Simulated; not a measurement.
# C_N in AlN (P6_3mc): settings of the exact exchange

Aim: the (0/−1) level of C_N in AlN (P6_3mc) as a function of the treatment of exact exchange, with the cost of each choice. The model is a cell of 128 host atoms with 1 N taken out and 1 C put in; the atoms are relaxed once and then held.

Calculated with an electronic-structure code; plane-wave PAW DFT; relaxations with PBEsol, then single points with HSE06, on supercells at fixed charge in a uniform background.

### 1. The starting structure

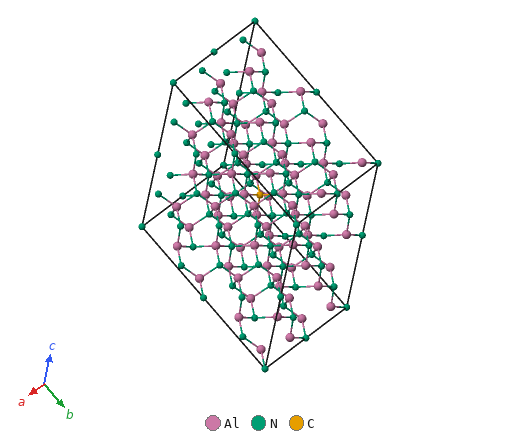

The starting structure, seen slightly off an axis (aluminium pink, nitrogen teal, carbon orange). Bonds to atoms that aren't drawn are left out. Some periodic images of atoms are drawn too.

The cell holds 128 atoms: 64 Al, 63 N and 1 C. Cell: a = 14.686 Å, b = 14.686 Å, c = 11.753 Å, α = 125.1°, β = 125.1°, γ = 94.5°. It derives from AlN (space group P6_3mc). Nearest the centre at fractional (0.554, 0.637, 0.750): C121 at 0.00 Å, Al102 at 1.89 Å, Al55 at 1.89 Å, Al117 at 1.89 Å, Al51 at 1.90 Å, N125 at 3.07 Å, N109 at 3.07 Å, N112 at 3.07 Å. The cell carries charge −1.

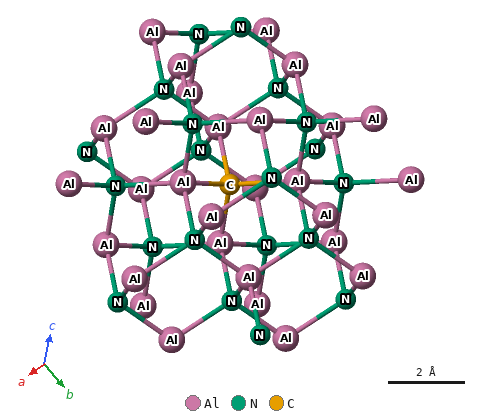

The atoms within 5 Å of the centre.

Screening for the image-charge correction: ε∞ = (4.50, 4.50, 4.73), ε0 = (8.20, 8.20, 9.74), computed on the host (DFPT, PBEsol).

The cell's shortest repeat is 11.8 Å.

### 2. Relaxing both charge states, PBEsol

The study needs fixed structures, so each charge is relaxed once, at one point at (¼, ¼, ¼), from small random displacements that break the symmetry of the site.

File qm1.relax/input.yaml:

```yaml
crystal:
  lattice:
    - [-4.67041092, 2.69646294, 4.9836766]
    - [4.67041092, -2.69646294, 4.9836766]
    - [1.55680361, 2.696463, -4.9836766]
  atoms:
    - { symbol: Al, position: [0.416184, 0.08285, 0.0] }
    - { symbol: Al, position: [0.416184, 0.58285, 0.5] }
    - { symbol: Al, position: [0.916184, 0.08285, 0.5] }
    - { symbol: Al, position: [0.916184, 0.58285, 0.0] }
    - { symbol: Al, position: [0.33285, 0.166184, 0.5] }
    - { symbol: Al, position: [0.33285, 0.666184, 0.0] }
    - { symbol: Al, position: [0.83285, 0.166184, 0.0] }
    - { symbol: Al, position: [0.83285, 0.666184, 0.5] }
    - { symbol: "N", position: [0.10715, 0.273816, 0.5] }
    - { symbol: "N", position: [0.10715, 0.773816, 0.0] }
    - { symbol: "N", position: [0.60715, 0.273816, 0.0] }
    - { symbol: "N", position: [0.60715, 0.773816, 0.5] }
    - { symbol: "N", position: [0.023816, 0.35715, 0.0] }
    - { symbol: "N", position: [0.023816, 0.85715, 0.5] }
    - { symbol: "N", position: [0.523816, 0.35715, 0.5] }
    - { symbol: "N", position: [0.523816, 0.85715, 0.0] }
  supercell: [2, 2, 2]
  defects: [{ substitution: { at: 120, symbol: C } }]
total_charge: -1
basis:
  ecutwfc: 420
  xc_grid: 2
hamiltonian:
  xc: pbesol
  pseudopotentials: { kind: paw, paw: { folder: soft_1 }, xc_functional: pbe }
kpoints:
  mp_grid: { grid: [1, 1, 1], shift: [0.25, 0.25, 0.25] }
scf:
  occupations: { method: fixed }
  max_iter: 100
output:
  forces: true
  charged_corrections:
    epsilon: [4.5, 4.5, 4.73]
    static_epsilon: [8.2, 8.2, 9.74]
    defect_position: [0.553575, 0.636908, 0.75]
relax:
  f_tol: 0.015
  max_steps: 60
  random_displacement: { amplitude: 0.04, seed: 4587 }
checkpoint:
  write: "../qm1.relax.run"
  compress: false
  write_wavefunctions: true
  write_every: 100000
```

On the command line:

```
$ dft run input.yaml --threads 32 --pin off --max-ram 84787MiB --backend cuda --events-out ev --progress --plain --runs-dir out --max-vram 78GiB
```

Numbers of over 12 decimals in the logs are rounded to 6 here.

Output:

```text
[... repeated set-up lines and file paths are left out, and long positions are rounded to six places ...]
Engine: dft, aarch64-unknown-linux-gnu
Pseudopotentials: kind: paw
Pseudopotential: Al, paw, valence charge 3, recommended cutoff 420 eV (normal), soft_1/Al.paw
Pseudopotential: N, paw, valence charge 5, recommended cutoff 420 eV (normal), soft_1/N.paw
Pseudopotential: C, paw, valence charge 4, recommended cutoff 420 eV (normal), soft_1/C.paw
Functional definition: PBEsol
  exchange = pbesol_x
  correlation = pbesol_c
[...]
Crystal: 128 atoms, lattice volume = 1338.931 Å³
Basis set: ecut = 420 eV, 26161 PW (Γ), exchange–correlation on 200×200×160 points (8 copies of the dense FFT grid, shifted against one another)
Bands: 384, of which v1, the nominal top of the filled ones, is band 256 counted from 1 (255 counted from 0)
Symmetry: 1 space group operations
k-points: 1
Non-local potential: Al, projectors of the file, l = 0: 2, l = 1: 2, l = 2: 1
Non-local potential: N, projectors of the file, l = 0: 2, l = 1: 2, l = 2: 1
Non-local potential: C, projectors of the file, l = 0: 2, l = 1: 2, l = 2: 1
PAW form: soft (Blöchl's): semilocal exchange-correlation on the pseudo side does not see the compensation charge
PAW frozen core: Al, regenerated for the run's functional, and the local potential with it (the file was generated under x = pbe(κ = 0.804, μ = 0.219515), c = pbe(β = 0.066725))
PAW frozen core: N, regenerated for the run's functional, and the local potential with it (the file was generated under x = pbe(κ = 0.804, μ = 0.219515), c = pbe(β = 0.066725))
PAW frozen core: C, regenerated for the run's functional, and the local potential with it (the file was generated under x = pbe(κ = 0.804, μ = 0.219515), c = pbe(β = 0.066725))
PAW one-centre angular grid: Al, 110 points (default); XC on 64 Gauss nodes
PAW one-centre angular grid: N, 110 points (default); XC on 64 Gauss nodes
PAW one-centre angular grid: C, 110 points (default); XC on 64 Gauss nodes
Initial density: superposition of atomic densities (chi_scale 0.1, normalization cell, long waves kept (reshape's long-wave potential 0.15 eV rms))
Initial wavefunctions: pseudopotential atomic-orbital guess
[...]
Functional: x = pbesol(κ = 0.804, μ = 0.123457), c = pbesol(β = 0.046)
SCF iter   1: F=—  HF=-57922.277760 eV  |Δ(HF+E_count)|=         —  Δρ=1.29e-1  dr2=2.82e2  Hψ=1196
preconditioner: auto → Resta (q_TF=auto, 2.324 Å⁻¹)  ε∞=3.6  [insulator: Δε(μ)=6.164 eV  Ē_g=14.168 eV  n_scr=288 (ndim 8)  ℏωp=23.0 eV  f_vac=0.000  ε∞_Penn≈3.6]
SCF iter   2: F=—  HF=-57839.740651 eV  |Δ(HF+E_count)|=    8.25e1  Δρ=4.45e-2  dr2=1.65e1  Hψ=673
[...]
SCF iter   8: F=-57834.833080 eV  HF=-57834.833081 eV  |Δ(HF+E_count)|=   6.10e-5  Δρ=1.98e-5  dr2=4.53e-6  Hψ=1167
SCF 1 converged in 8 iterations: F = -57834.833080 eV  dr2 = 4.53e-6
[...]
relax step   1: F+E_penalty+E_count = -57834.83308033 eV  Δ(F+E_penalty+E_count) = +0.000e0 eV  max|allowed force component| = 2.080e0 eV/Å  Δτ_max = 0.0000 Å  (8 SCF iters, dr2 threshold 5.63e-6 eV, accepted)
[...]
relax step   2: F+E_penalty+E_count = -57836.62458365 eV  Δ(F+E_penalty+E_count) = -1.792e0 eV  max|allowed force component| = 1.081e0 eV/Å  Δτ_max = 0.0646 Å  (6 SCF iters, dr2 threshold 1.00e-4 eV, accepted)
[...]
relax step   4: F+E_penalty+E_count = -57837.34847325 eV  Δ(F+E_penalty+E_count) = -5.052e-3 eV  max|allowed force component| = 2.312e-2 eV/Å  Δτ_max = 0.0068 Å  (6 SCF iters, dr2 threshold 3.57e-7 eV, accepted)
[...]
relax step   6: F+E_penalty+E_count = -57837.34847326 eV  Δ(F+E_penalty+E_count) = -1.157e-8 eV  max|allowed force component| = 2.313e-2 eV/Å  Δτ_max = 0.0000 Å  (5 SCF iters, accepted)
[...]
relax step   8: F+E_penalty+E_count = -57837.34863080 eV  Δ(F+E_penalty+E_count) = -1.575e-4 eV  max|allowed force component| = 7.999e-3 eV/Å  Δτ_max = 0.0014 Å  (5 SCF iters, accepted)
[...]
NSCF: frozen V_eff on 1 k-points
[...]
SCF converged after 5 iterations
Free energy (F): -57837.348631 eV
Harris-Foulkes:  -57837.348631 eV  (|F-HF|=6.84e-10)
Internal energy: -57837.348631 eV  (E = F + TS)
E sigma→0 (E₀):  -57837.348631 eV
Fermi energy:    7.757297 eV
--- Per-component energies (eV) ---
  E_band       = 921.704317
  E_kinetic    = 9958.190004
  E_local      = -13307.839894  (includes V_loc(G=0)·N_el)
  E_nonlocal   = 2863.538588
  E_hartree    = 4876.990286
  E_xc         = -6270.455085
  E_vxc        = -6813.347073  (∫ρ·V_xc dr)
  E_paw        = -37118.053106  (= ΣΔE_a)
  E_vpaw       = -1532.871248  (= ΣTr[D̂ρ^β])
  E_aug_tail   = 0.053006  (compensation charges beyond the density's cutoff)
  E_ewald      = -18842.788657
  E_core_change = 3.016226  (= ΣΔE_core)
  E_smearing   = -0.000000  (= −TS)
  E_closure    = 0.000000  (closes the sum)
  E_deformation_potential = -17.153891  (in the stress; not in F)
  Σ components = -57837.348631   (vs F -57837.348631, Δ=0.00e0)
--- Forces (eV/Å), atoms counted from 1 ---
  atom   1  Al    -0.00019319     0.00090974    -0.00019957
  atom   2  Al     0.00035711     0.00062945     0.00047766
  [... 4 atoms left out ...]
  [... 122 more lines of this table ...]
  max |Σ_I F_I| component: 3.42e-5 eV/Å
--- Charged-cell corrections in eV (Makov–Payne, q = -1.000 e, ε = [8.200, 8.200, 9.740]) ---
  F (periodic)     = -57837.348631  (uncorrected; the corrections below are reported, never added to it)
  E_corr1          = +0.216357  (monopole, q²α_M/2ε̄L, of the cell on which ε is isotropic)
  F Makov-Payne    = -57837.132274  (F + E_corr1; no measured alignment; for a localised charge, not one spread in a band: unchecked)
  no potential alignment in this run, which stands beside a crystal: run the host's input off dft write-host-input, and read the two finished runs by dft place-levels (neither reads a slab, a wire or a sheet, whose cell leaves a vacuum)
--- Band table (eV) ---
  k-point 0: bands = ["-7.9222", "-7.8412", "-7.5203", "-7.5107", "-7.4702", "-7.3479", "-7.0964", "-7.0659", "-6.8656", "-6.8534", [... rest cut ...]
--- Relaxed structure (8 steps of the walk, 6 accepted, 0 SCFs on fresh bases) ---
  F+E_penalty+E_count = -57837.34863080 eV   max|allowed force component| = 7.999e-3 eV/Å
  atoms:
    - { symbol: Al, position: [0.208412, 0.042046, 0.001122] }
    - { symbol: Al, position: [0.208825, 0.292803, 0.252021] }
    [... 4 atoms left out ...]
  [... 122 more lines of this table ...]
```

The job ended after 7.5 s (1 × NVIDIA GB200 with 32 threads of Arm Neoverse V2, shared host; peak memory 1.7 GiB).

The steps of the relaxation:

```csv
step,energy less that of the first step (eV),largest force component (eV/Å)
1,0.0000,2.0802
2,-1.7915,1.0812
3,-2.5103,0.0755
4,-2.5154,0.0231
5,-2.5154,0.0154
6,-2.5154,0.0231
7,-2.5154,0.0154
8,-2.5156,0.0080
```

Relaxation steps 5, 7 were tried and not accepted.

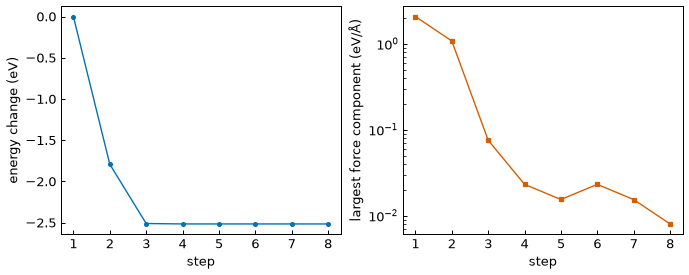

Energy and largest force along the relaxation.

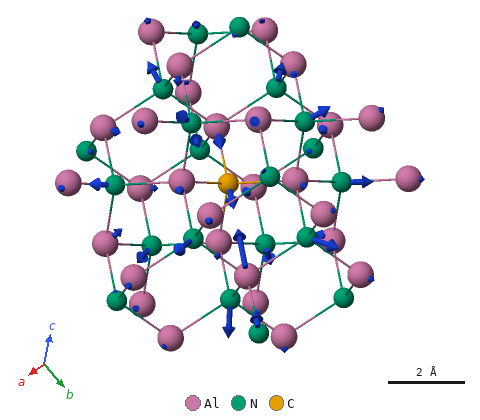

Displacements in the relaxation from the typed sites near the centre, exaggerated, the mean shift taken out; the longest in the cell stands for 0.07 Å.

The atoms that moved most (Å, from the sites as typed, ahead of the random displacement, the mean shift of all atoms taken out):

```csv
atom,dx,dy,dz,length
Al114,0.000,0.000,-0.070,0.070
N127,-0.032,0.019,0.035,0.051
N112,0.030,0.018,0.030,0.046
N125,0.000,-0.034,0.030,0.046
N94,-0.013,0.008,-0.032,0.035
N108,0.024,0.024,-0.002,0.034
N12,-0.009,-0.033,-0.002,0.034
N106,0.033,0.005,0.004,0.034
```

Neighbours of C121 at the end:

```csv
atom,distance (Å)
Al55,1.889
Al102,1.889
Al117,1.891
Al51,1.910
Al114,2.977
N125,3.090
N112,3.090
N127,3.096
N32,3.130
N109,3.130
N94,3.135
N90,3.145
N107,3.145
N59,3.147
N106,3.147
N12,3.147
```

```csv
charge,moment set (μB),steps,largest displacement (Å),time
−1,0,8,0.07,7.5 s
0,1,7,0.09,9.6 s
```

The relaxation ends 20 meV an atom lower than the displaced start, with a largest force component of 0.0080 eV/Å.

(Continued in part 2 of 2.)

[Logs are printed without paths, hosts, clocks, repeated set-up lines and the standing remarks that a program may print on its own settings, such as how far it seeks lower states.]

[Hosts, paths, dates, database ids (printed as entryN), source tags and the programs' standing remarks are cut or masked in the printed files.]

[Where a table of states has a column of steps, it counts the stored structures, which are thinned; the runs took as many ionic steps or more.]

[For some hosts the program warned that the k-mesh of the response run may be too coarse for force constants and the static dielectric constant; such warnings are not shown here.]
